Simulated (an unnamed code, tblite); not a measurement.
**The cluster NiCl2: rung by rung**

Aim: run the singlet of the cluster NiCl2 at one geometry on many levels, and compare frontier levels, spin and run time.

The runs use the unnamed code, Gaussian basis; as each input shows.

Levels to be run: GFN1-xTB, GFN2-xTB, PBE-D4/def2-TZVP, r2SCAN-D4/def2-TZVP, B3LYP-D4/def2-TZVP, LC-ωPBE/def2-TZVP, ωB97M-V/def2-TZVP, HF/def2-TZVP, r2SCAN0-D4/def2-TZVP, PBE-D4/def2-SVP, PBE0-D4/def2-SVP, HF/6-31G, B3LYP-D4/6-31G, PBE0-D4/def2-TZVPD, PBE-D4/def2-TZVPD, r2SCAN-D4/def2-TZVPD, CCSD(T)/def2-TZVPP, MP2/def2-TZVP.

1 further run of the same task is left out (it didn't finish). Runs told in other sessions of the task aren't counted.

## Step 1: The relaxed structure

The singlet was relaxed beforehand with PBE0-D4/def2-TZVP. At that level it is the lowest of the isomers that a small search found.

3 atoms, charge 0, spin multiplicity 1.

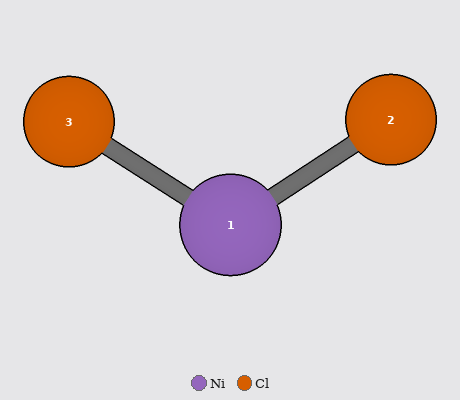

The structure; nickel purple, chlorine orange; atoms are numbered from 1 in the order of the file.

No spin-orbit coupling is included.

PBE0-D4/def2-TZVP was run before; its log isn't repeated, and its numbers join the tables.

## Step 2: GFN1-xTB

Tight binding, by tblite at 300 K electronic temperature and without a spin-polarisation term:

```python
tblite.interface.Calculator('GFN1-xTB', numbers, positions, charge=0, uhf=0).singlepoint()
```

Energy -343.7628 eV, HOMO -12.13 eV, LUMO -11.60 eV.

## Step 3: GFN2-xTB

Tight binding, by tblite at 300 K electronic temperature and without a spin-polarisation term:

```python
tblite.interface.Calculator('GFN2-xTB', numbers, positions, charge=0, uhf=0).singlepoint()
```

Energy -378.3575 eV, HOMO -11.42 eV, LUMO -10.75 eV.

## Step 4: PBE-D4/def2-TZVP

start.molden holds the orbitals of an earlier run on this state, given as this run's starting guess.

File in.yaml:

```yaml
crystal:
  periodic: [false, false, false]
  atoms:
    - {symbol: Ni, position_ang: [0.124105, 0.425439, -0.584915]}
    - {symbol: Cl, position_ang: [-0.312392, 1.171979, 1.246494]}
    - {symbol: Cl, position_ang: [0.188296, -1.597408, -0.661579]}
basis:
  gaussian: {orbitals: def2-TZVP, initial_orbitals: start.molden}
hamiltonian: {xc: pbe, dispersion: d4}
scf: {omitted_lower_state_checks: [starts]}
output: {forces: true, orbitals: {seedname: orbitals}}
```

The run is started by

```sh
$ dft run in.yaml --threads 4 --pin off --events-out ev --progress --plain --max-ram 3916MiB
```

The log of the run:

```text
Functional definition: PBE
  name "PBE"
  cite "Perdew, Burke & Ernzerhof, Phys. Rev. Lett. 77, 3865 (1996) doi:10.1103/PhysRevLett.77.3865"
  parent pbe
  parameter kappa = 0.804
  parameter beta = 0.06672455060314922
  exchange = pbe_x(kappa = kappa, mu = beta*pi^2/3)
  correlation = pbe_c(beta = beta)
these checks for a lower state are left out or cut short: starts
959 factors; their error is unknown
mean field evaluation 1: about -66074.5972 eV, gradient 1.4e1 eV
mean field evaluation 2: about -66074.8572 eV, gradient 4.1e-1 eV
mean field evaluation 4: about -66074.8369 eV, gradient 7.5e-2 eV
mean field evaluation 8: about -66074.8369 eV, gradient 7.4e-6 eV
mean field -66074.83694005 eV, -2428.2054704139 hartree, gradient 7.4e-6 eV, S^2 0.000000; 0 other end points of the search recorded, 0 dependent functions left out
the calculation of the forces begins
reference -66074.83697597 eV, -2428.2054717337 hartree; 31, 31 occupied and 88, 88 virtual orbitals, 959 factors
Total energy: -66074.91888504 eV, -2428.2084818366 hartree
Atom 0 at     0.124105     0.425439    -0.584915 Å, force     0.003469     0.011894    -0.016352 eV/Å
Atom 1 at    -0.312392     1.171979     1.246494 Å, force    -0.008194     0.029783     0.032793 eV/Å
Atom 2 at     0.188296    -1.597408    -0.661579 Å, force     0.004725    -0.041677    -0.016441 eV/Å
Dipole moment:     0.077350     0.265164    -0.364563 e Å
Checks for a lower state left out: starts
```

Wall time 1.6 s (4 threads of Arm Neoverse N1, shared host).

From the report: HOMO -6.03 eV, LUMO -6.17 eV. Doubts: an empty level lies below a filled one.

## Step 5: r2SCAN-D4/def2-TZVP

in.yaml, as its differences from that of step 4:

```diff
@@ -8,4 +8,4 @@
   gaussian: {orbitals: def2-TZVP, initial_orbitals: start.molden}
-hamiltonian: {xc: pbe, dispersion: d4}
+hamiltonian: {xc: r2scan, dispersion: d4}
 scf: {omitted_lower_state_checks: [starts]}
-output: {forces: true, orbitals: {seedname: orbitals}}
+output: {orbitals: {seedname: orbitals}}
```

The command is unchanged.

The log of the run:

```text
Functional definition: r2SCAN
  name "r2SCAN"
  cite "Furness, Kaplan, Ning, Perdew & Sun, J. Phys. Chem. Lett. 11, 8208 (2020) doi:10.1021/acs.jpclett.0c02405"
  cite "Furness, Kaplan, Ning, Perdew & Sun, J. Phys. Chem. Lett. 11, 9248 (2020) doi:10.1021/acs.jpclett.0c03077"
  parent r2scan
  parameter k0 = 0.174
  parameter k1 = 0.065
  parameter a1 = 4.9479
  exchange = r2scan_x(k0 = k0, k1 = k1, a1 = a1)
  correlation = r2scan_c
these checks for a lower state are left out or cut short: starts
959 factors; their error is unknown
mean field evaluation 1: about -66089.1184 eV, gradient 9.7e0 eV
mean field evaluation 2: about -66089.2111 eV, gradient 1.9e-1 eV
mean field evaluation 4: about -66089.1879 eV, gradient 1.3e-1 eV
mean field evaluation 8: about -66089.1879 eV, gradient 1.5e-5 eV
mean field -66089.18788562 eV, -2428.7328579359 hartree, gradient 1.5e-5 eV, S^2 0.000000; 0 other end points of the search recorded, 0 dependent functions left out
reference -66089.18789562 eV, -2428.7328583035 hartree; 31, 31 occupied and 88, 88 virtual orbitals, 959 factors
Total energy: -66089.20456643 eV, -2428.7334709444 hartree
Checks for a lower state left out: starts
```

Wall time 3.7 s (4 threads of Arm Neoverse N1, shared host).

From the report: HOMO -6.42 eV, LUMO -6.14 eV.

## Step 6: B3LYP-D4/def2-TZVP

in.yaml, as its differences from that of step 5:

```diff
@@ -8,3 +8,3 @@
   gaussian: {orbitals: def2-TZVP, initial_orbitals: start.molden}
-hamiltonian: {xc: r2scan, dispersion: d4}
+hamiltonian: {xc: {name: B3LYP}, dispersion: d4}
 scf: {omitted_lower_state_checks: [starts]}
```

Same command.

The log of the run:

```text
Functional definition: B3LYP
  name "B3LYP"
  cite "Stephens, Devlin, Chabalowski & Frisch, J. Phys. Chem. 98, 11623 (1994) doi:10.1021/j100096a001"
  cite "Becke, Phys. Rev. A 38, 3098 (1988) doi:10.1103/PhysRevA.38.3098"
  cite "Lee, Yang & Parr, Phys. Rev. B 37, 785 (1988) doi:10.1103/PhysRevB.37.785"
  cite "Vosko, Wilk & Nusair, Can. J. Phys. 58, 1200 (1980) doi:10.1139/p80-159"
  parameter a0 = 0.2
  parameter ax = 0.72
  parameter ac = 0.81
  exchange = (1 - a0 - ax)*slater_x + ax*b88_x + a0*exact_x
  correlation = (1 - ac)*vwn_rpa_c + ac*lyp_c
these checks for a lower state are left out or cut short: starts
1038 factors; their error is unknown
mean field evaluation 1: about -66092.8196 eV, gradient 6.9e0 eV
mean field evaluation 2: about -66092.8673 eV, gradient 6.1e-2 eV
mean field evaluation 4: about -66093.0023 eV, gradient 1.5e-4 eV
mean field evaluation 8: about -66093.0023 eV, gradient 1.1e-5 eV
mean field -66093.00228897 eV, -2428.8730346737 hartree, gradient 1.1e-5 eV, S^2 0.000000; 0 other end points of the search recorded, 0 dependent functions left out
reference -66093.00251809 eV, -2428.8730430937 hartree; 31, 31 occupied and 88, 88 virtual orbitals, 1038 factors
Total energy: -66093.13926716 eV, -2428.8780685293 hartree
Checks for a lower state left out: starts
```

It took 1.9 s on 4 threads of Arm Neoverse N1, shared host.

Report: HOMO -7.81 eV, LUMO -5.24 eV.

## Step 7: LC-ωPBE/def2-TZVP

in.yaml, as its differences from that of step 6:

```diff
@@ -8,3 +8,3 @@
   gaussian: {orbitals: def2-TZVP, initial_orbitals: start.molden}
-hamiltonian: {xc: {name: B3LYP}, dispersion: d4}
+hamiltonian: {xc: {name: LC-wPBE}}
 scf: {omitted_lower_state_checks: [starts]}
```

The command is unchanged.

The log of the run:

```text
Functional definition: LC-wPBE
  name "LC-wPBE"
  cite "Vydrov & Scuseria, J. Chem. Phys. 125, 234109 (2006) doi:10.1063/1.2409292"
  cite "Heyd & Scuseria, J. Chem. Phys. 120, 7274 (2004) doi:10.1063/1.1668634"
  cite "Ernzerhof & Perdew, J. Chem. Phys. 109, 3313 (1998) doi:10.1063/1.476928"
  cite "Perdew, Burke & Ernzerhof, Phys. Rev. Lett. 77, 3865 (1996) doi:10.1103/PhysRevLett.77.3865"
  parent pbe
  parameter omega = 0.4/bohr
  exchange = pbe_x_sr(omega) + exact_x_lr(omega)
  correlation = pbe_c
these checks for a lower state are left out or cut short: starts
959 factors; their error is unknown
192 factors; integrals over basis functions are off by at most 1.5e-4 eV
mean field evaluation 1: about -66078.2641 eV, gradient 1.3e1 eV
mean field evaluation 2: about -66078.3847 eV, gradient 2.0e-1 eV
mean field evaluation 4: about -66078.3682 eV, gradient 1.9e-3 eV
mean field evaluation 8: about -66078.3682 eV, gradient 1.0e-5 eV
mean field -66078.36823529 eV, -2428.3352431203 hartree, gradient 3.7e-5 eV, S^2 0.000000; 0 other end points of the search recorded, 0 dependent functions left out
reference -66078.36823530 eV, -2428.3352431205 hartree; 31, 31 occupied and 88, 88 virtual orbitals, 959 factors
Total energy: -66078.36823530 eV, -2428.3352431205 hartree
Checks for a lower state left out: starts
```

Wall time 3.7 s (4 threads of Arm Neoverse N1, shared host).

HOMO -10.87 eV, LUMO -2.93 eV.

## Step 8: ωB97M-V/def2-TZVP

in.yaml, as its differences from that of step 7:

```diff
@@ -8,3 +8,3 @@
   gaussian: {orbitals: def2-TZVP, initial_orbitals: start.molden}
-hamiltonian: {xc: {name: LC-wPBE}}
+hamiltonian: {xc: {name: wB97M-V}}
 scf: {omitted_lower_state_checks: [starts]}
```

Same command.

The log of the run:

```text
Functional definition: wB97M-V
  name "wB97M-V"
  cite "Mardirossian & Head-Gordon, J. Chem. Phys. 144, 214110 (2016) doi:10.1063/1.4952647"
  cite "Becke, J. Chem. Phys. 107, 8554 (1997) doi:10.1063/1.475007"
  cite "Vydrov & Van Voorhis, J. Chem. Phys. 133, 244103 (2010) doi:10.1063/1.3521275"
  # Of w^i u^j: cxij and so on, Table III.
  parameter omega = 0.3/bohr
  parameter cx = 0.15
  parameter cx01 = 1.007
  parameter cx10 = 0.259
  parameter css00 = 0.443
  parameter css04 = -1.437
  parameter css10 = -4.535
  parameter css20 = -3.390
  parameter css43 = 4.278
  parameter cos00 = 1.000
  parameter cos10 = 1.358
  parameter cos20 = 2.924
  parameter cos21 = -8.812
  parameter cos60 = -1.390
  parameter cos61 = 9.142
  parameter b = 6.0
  parameter c = 0.01
  gx(w, u) = 1 - cx + cx01*u + cx10*w
  gss(w, u) = css00 + css04*u^4 + css10*w + css20*w^2 + css43*w^4*u^3
  gos(w, u) = cos00 + cos10*w + (cos20 + cos21*u)*w^2 + (cos60 + cos61*u)*w^6
  exchange = spin_sum(e_x_unif_sr(omega)*gx(b97_w, b97_u_x)) + cx*exact_x_sr(omega) + exact_x_lr(omega)
  correlation = spin_sum(e_c_pw_mod_same_spin*gss(b97_w, b97_u_same))
      + integral(e_c_pw_mod_opposite_spin*gos(b97_w_opposite, b97_u_opposite)) + vv10(b, c)
these checks for a lower state are left out or cut short: starts
1038 factors; their error is unknown
154 factors; integrals over basis functions are off by at most 3.7e-5 eV
mean field evaluation 1: about -66087.1335 eV, gradient 1.2e1 eV
mean field evaluation 2: about -66087.1971 eV, gradient 1.4e-1 eV
mean field evaluation 4: about -66087.2955 eV, gradient 1.1e-3 eV
mean field evaluation 8: about -66087.2955 eV, gradient 2.3e-5 eV
mean field -66087.29554248 eV, -2428.6633156083 hartree, gradient 3.0e-5 eV, S^2 0.000000; 0 other end points of the search recorded, 0 dependent functions left out
reference -66087.29558206 eV, -2428.6633170627 hartree; 31, 31 occupied and 88, 88 virtual orbitals, 1038 factors
Total energy: -66087.29558206 eV, -2428.6633170627 hartree
Checks for a lower state left out: starts
```

Wall time 16 s (4 threads of Arm Neoverse N1, shared host).

Report: HOMO -10.55 eV, LUMO -2.67 eV.

## Step 9: HF/def2-TZVP

in.yaml, as its differences from that of step 8:

```diff
@@ -8,3 +8,3 @@
   gaussian: {orbitals: def2-TZVP, initial_orbitals: start.molden}
-hamiltonian: {xc: {name: wB97M-V}}
+hamiltonian: {xc: hf}
 scf: {omitted_lower_state_checks: [starts]}
```

Same command.

The log of the run:

```text
Functional definition: HF
  name "HF"
  cite "Fock, Z. Phys. 61, 126 (1930) doi:10.1007/BF01340294"
  parent pbe
  exchange = exact_x
  correlation = 0
these checks for a lower state are left out or cut short: starts
1263 factors; their error is unknown
mean field evaluation 1: about -66008.2387 eV, gradient 4.0e1 eV
mean field evaluation 2: about -66010.4503 eV, gradient 3.9e0 eV
mean field evaluation 4: about -66010.4979 eV, gradient 9.4e-4 eV
mean field evaluation 8: about -66011.2745 eV, gradient 1.4e-5 eV
mean field -66011.27448946 eV, -2425.8695934386 hartree, gradient 6.0e-6 eV, S^2 0.000000; 0 other end points of the search recorded, 0 dependent functions left out
reference -66011.27448946 eV, -2425.8695934386 hartree; 31, 31 occupied and 88, 88 virtual orbitals, 1263 factors
Total energy: -66011.27448946 eV, -2425.8695934386 hartree
Checks for a lower state left out: starts
```

Wall time 2.4 s (4 threads of Arm Neoverse N1, shared host).

From the report: HOMO -11.77 eV, LUMO 0.20 eV.

## Step 10: r2SCAN0-D4/def2-TZVP

in.yaml, as its differences from that of step 9:

```diff
@@ -8,3 +8,3 @@
   gaussian: {orbitals: def2-TZVP, initial_orbitals: start.molden}
-hamiltonian: {xc: hf}
+hamiltonian: {xc: {name: r2SCAN0}, dispersion: d4}
 scf: {omitted_lower_state_checks: [starts]}
```

The command is unchanged.

The log of the run:

```text
Functional definition: r2SCAN0
  name "r2SCAN0"
  cite "Bursch, Neugebauer, Ehlert & Grimme, J. Chem. Phys. 156, 134105 (2022) doi:10.1063/5.0086040"
  cite "Furness, Kaplan, Ning, Perdew & Sun, J. Phys. Chem. Lett. 11, 8208 (2020) doi:10.1021/acs.jpclett.0c02405"
  cite "Furness, Kaplan, Ning, Perdew & Sun, J. Phys. Chem. Lett. 11, 9248 (2020) doi:10.1021/acs.jpclett.0c03077"
  parent r2scan
  parameter a = 0.25
  parameter k0 = 0.174
  parameter k1 = 0.065
  parameter a1 = 4.9479
  exchange = (1 - a)*r2scan_x(k0 = k0, k1 = k1, a1 = a1) + a*exact_x
  correlation = r2scan_c
these checks for a lower state are left out or cut short: starts
1074 factors; their error is unknown
mean field evaluation 1: about -66086.8602 eV, gradient 9.2e0 eV
mean field evaluation 2: about -66086.9048 eV, gradient 8.3e-2 eV
mean field evaluation 4: about -66087.0775 eV, gradient 2.8e-4 eV
mean field evaluation 8: about -66087.0775 eV, gradient 2.3e-5 eV
mean field -66087.07746416 eV, -2428.6553013778 hartree, gradient 2.3e-5 eV, S^2 0.000000; 0 other end points of the search recorded, 0 dependent functions left out
reference -66087.07747189 eV, -2428.6553016621 hartree; 31, 31 occupied and 88, 88 virtual orbitals, 1074 factors
Total energy: -66087.09865169 eV, -2428.6560800054 hartree
Checks for a lower state left out: starts
```

Run time: 4.8 s. Hardware: 4 threads of Arm Neoverse N1, shared host.

HOMO -8.43 eV, LUMO -4.88 eV.

## Step 11: PBE-D4/def2-SVP

in.yaml, as its differences from that of step 10:

```diff
@@ -7,4 +7,4 @@
 basis:
-  gaussian: {orbitals: def2-TZVP, initial_orbitals: start.molden}
-hamiltonian: {xc: {name: r2SCAN0}, dispersion: d4}
+  gaussian: {orbitals: def2-SVP, initial_orbitals: start.molden}
+hamiltonian: {xc: pbe, dispersion: d4}
 scf: {omitted_lower_state_checks: [starts]}
```

Launched as before.

The log of the run:

```text
Functional definition: PBE
  name "PBE"
  cite "Perdew, Burke & Ernzerhof, Phys. Rev. Lett. 77, 3865 (1996) doi:10.1103/PhysRevLett.77.3865"
  parent pbe
  parameter kappa = 0.804
  parameter beta = 0.06672455060314922
  exchange = pbe_x(kappa = kappa, mu = beta*pi^2/3)
  correlation = pbe_c(beta = beta)
these checks for a lower state are left out or cut short: starts
782 factors; their error is unknown
mean field evaluation 1: about -66059.3269 eV, gradient 1.1e1 eV
mean field evaluation 2: about -66059.5976 eV, gradient 5.6e-1 eV
mean field evaluation 4: about -66059.5530 eV, gradient 1.5e-1 eV
mean field -66059.55299305 eV, -2427.6437957214 hartree, gradient 7.5e-5 eV, S^2 0.000000; 0 other end points of the search recorded, 0 dependent functions left out
reference -66059.55303953 eV, -2427.6437974293 hartree; 31, 31 occupied and 36, 36 virtual orbitals, 782 factors
Total energy: -66059.63494860 eV, -2427.6468075323 hartree
Checks for a lower state left out: starts
```

Wall time 0.85 s (4 threads of Arm Neoverse N1, shared host).

Report: HOMO -5.26 eV, LUMO -5.56 eV. Doubts: an empty level lies below a filled one.

## Step 12: PBE0-D4/def2-SVP

in.yaml, as its differences from that of step 11:

```diff
@@ -8,3 +8,3 @@
   gaussian: {orbitals: def2-SVP, initial_orbitals: start.molden}
-hamiltonian: {xc: pbe, dispersion: d4}
+hamiltonian: {xc: pbe0, dispersion: d4}
 scf: {omitted_lower_state_checks: [starts]}
```

Launched as before.

The log of the run:

```text
Functional definition: PBE0
  name "PBE0"
  cite "Adamo & Barone, J. Chem. Phys. 110, 6158 (1999) doi:10.1063/1.478522"
  cite "Perdew, Burke & Ernzerhof, Phys. Rev. Lett. 77, 3865 (1996) doi:10.1103/PhysRevLett.77.3865"
  parent pbe
  parameter a = 0.25
  parameter kappa = 0.804
  parameter beta = 0.06672455060314922
  exchange = (1 - a)*pbe_x(kappa = kappa, mu = beta*pi^2/3) + a*exact_x
  correlation = pbe_c(beta = beta)
these checks for a lower state are left out or cut short: starts
662 factors; integrals over basis functions are off by at most 5.4e-4 eV
mean field evaluation 1: about -66060.9251 eV, gradient 1.1e1 eV
mean field evaluation 2: about -66061.1778 eV, gradient 4.0e-1 eV
mean field evaluation 4: about -66061.2748 eV, gradient 1.8e-3 eV
mean field evaluation 8: about -66061.2748 eV, gradient 2.9e-5 eV
mean field -66061.27478576 eV, -2427.7070704364 hartree, gradient 2.9e-5 eV, S^2 0.000000; 0 other end points of the search recorded, 0 dependent functions left out
reference -66061.27481930 eV, -2427.7070716689 hartree; 31, 31 occupied and 36, 36 virtual orbitals, 662 factors
Total energy: -66061.34431461 eV, -2427.7096255746 hartree
Checks for a lower state left out: starts
```

It took 1.1 s on 4 threads of Arm Neoverse N1, shared host.

From the report: HOMO -7.70 eV, LUMO -4.40 eV.

## Step 13: HF/6-31G

in.yaml, as its differences from that of step 12:

```diff
@@ -7,4 +7,4 @@
 basis:
-  gaussian: {orbitals: def2-SVP, initial_orbitals: start.molden}
-hamiltonian: {xc: pbe0, dispersion: d4}
+  gaussian: {orbitals: 6-31G}
+hamiltonian: {xc: hf}
 scf: {omitted_lower_state_checks: [starts]}
```

The command is unchanged.

The log of the run:

```text
Functional definition: HF
  name "HF"
  cite "Fock, Z. Phys. 61, 126 (1930) doi:10.1007/BF01340294"
  parent pbe
  exchange = exact_x
  correlation = 0
these checks for a lower state are left out or cut short: starts
564 factors; integrals over basis functions are off by at most 2.3e-4 eV
mean field evaluation 1: about -65991.8189 eV, gradient 6.7e1 eV
mean field evaluation 2: about -65992.0211 eV, gradient 6.7e1 eV
mean field evaluation 4: about -66000.8573 eV, gradient 2.3e1 eV
mean field evaluation 8: about -66002.1978 eV, gradient 5.2e-1 eV
mean field -66002.19919900 eV, -2425.5360826657 hartree, gradient 2.0e-5 eV, S^2 0.000000; 0 other end points of the search recorded, 0 dependent functions left out
reference -66002.19919900 eV, -2425.5360826657 hartree; 31, 31 occupied and 24, 24 virtual orbitals, 564 factors
Total energy: -66002.19919900 eV, -2425.5360826657 hartree
Checks for a lower state left out: starts
```

Wall time 0.45 s (4 threads of Arm Neoverse N1, shared host).

From the report: HOMO -11.96 eV, LUMO -0.57 eV.

## Step 14: B3LYP-D4/6-31G

in.yaml, as its differences from that of step 13:

```diff
@@ -8,3 +8,3 @@
   gaussian: {orbitals: 6-31G}
-hamiltonian: {xc: hf}
+hamiltonian: {xc: {name: B3LYP}, dispersion: d4}
 scf: {omitted_lower_state_checks: [starts]}
```

Same command.

The log of the run:

```text
Functional definition: B3LYP
  name "B3LYP"
  cite "Stephens, Devlin, Chabalowski & Frisch, J. Phys. Chem. 98, 11623 (1994) doi:10.1021/j100096a001"
  cite "Becke, Phys. Rev. A 38, 3098 (1988) doi:10.1103/PhysRevA.38.3098"
  cite "Lee, Yang & Parr, Phys. Rev. B 37, 785 (1988) doi:10.1103/PhysRevB.37.785"
  cite "Vosko, Wilk & Nusair, Can. J. Phys. 58, 1200 (1980) doi:10.1139/p80-159"
  parameter a0 = 0.2
  parameter ax = 0.72
  parameter ac = 0.81
  exchange = (1 - a0 - ax)*slater_x + ax*b88_x + a0*exact_x
  correlation = (1 - ac)*vwn_rpa_c + ac*lyp_c
these checks for a lower state are left out or cut short: starts
564 factors; integrals over basis functions are off by at most 2.3e-4 eV
mean field evaluation 1: about -66080.6347 eV, gradient 3.9e1 eV
mean field evaluation 2: about -66047.9411 eV, gradient 1.6e2 eV
mean field evaluation 4: about -66082.3745 eV, gradient 1.5e1 eV
mean field evaluation 8: about -66082.8500 eV, gradient 3.4e-1 eV
mean field evaluation 16: about -66082.8503 eV, gradient 5.4e-5 eV
mean field -66082.85032900 eV, -2428.4999570259 hartree, gradient 4.2e-5 eV, S^2 0.000000; 0 other end points of the search recorded, 0 dependent functions left out
reference -66082.85055089 eV, -2428.4999651803 hartree; 31, 31 occupied and 24, 24 virtual orbitals, 564 factors
Total energy: -66082.98729996 eV, -2428.5049906159 hartree
Checks for a lower state left out: starts
```

Run time: 1 s. Hardware: 4 threads of Arm Neoverse N1, shared host.

HOMO -7.49 eV, LUMO -4.80 eV.

## Step 15: PBE0-D4/def2-TZVPD

in.yaml, as its differences from that of step 14:

```diff
@@ -7,4 +7,4 @@
 basis:
-  gaussian: {orbitals: 6-31G}
-hamiltonian: {xc: {name: B3LYP}, dispersion: d4}
+  gaussian: {orbitals: def2-TZVPD, initial_orbitals: start.molden}
+hamiltonian: {xc: pbe0, dispersion: d4}
 scf: {omitted_lower_state_checks: [starts]}
```

Launched as before.

The log of the run:

```text
Functional definition: PBE0
  name "PBE0"
  cite "Adamo & Barone, J. Chem. Phys. 110, 6158 (1999) doi:10.1063/1.478522"
  cite "Perdew, Burke & Ernzerhof, Phys. Rev. Lett. 77, 3865 (1996) doi:10.1103/PhysRevLett.77.3865"
  parent pbe
  parameter a = 0.25
  parameter kappa = 0.804
  parameter beta = 0.06672455060314922
  exchange = (1 - a)*pbe_x(kappa = kappa, mu = beta*pi^2/3) + a*exact_x
  correlation = pbe_c(beta = beta)
these checks for a lower state are left out or cut short: starts
1185 factors; their error is unknown
mean field evaluation 1: about -66075.9377 eV, gradient 7.9e0 eV
mean field evaluation 2: about -66076.0073 eV, gradient 1.3e-1 eV
mean field evaluation 4: about -66076.1533 eV, gradient 3.3e-4 eV
mean field evaluation 8: about -66076.1533 eV, gradient 2.3e-5 eV
mean field -66076.15334983 eV, -2428.2538475808 hartree, gradient 2.3e-5 eV, S^2 0.000000; 0 other end points of the search recorded, 0 dependent functions left out
reference -66076.15339700 eV, -2428.2538493144 hartree; 31, 31 occupied and 109, 109 virtual orbitals, 1185 factors
Total energy: -66076.22289232 eV, -2428.2564032202 hartree
Checks for a lower state left out: starts
```

Wall time 2.7 s (4 threads of Arm Neoverse N1, shared host).

Report: HOMO -8.24 eV, LUMO -5.03 eV.

(Part 1 of 2 ends here.)
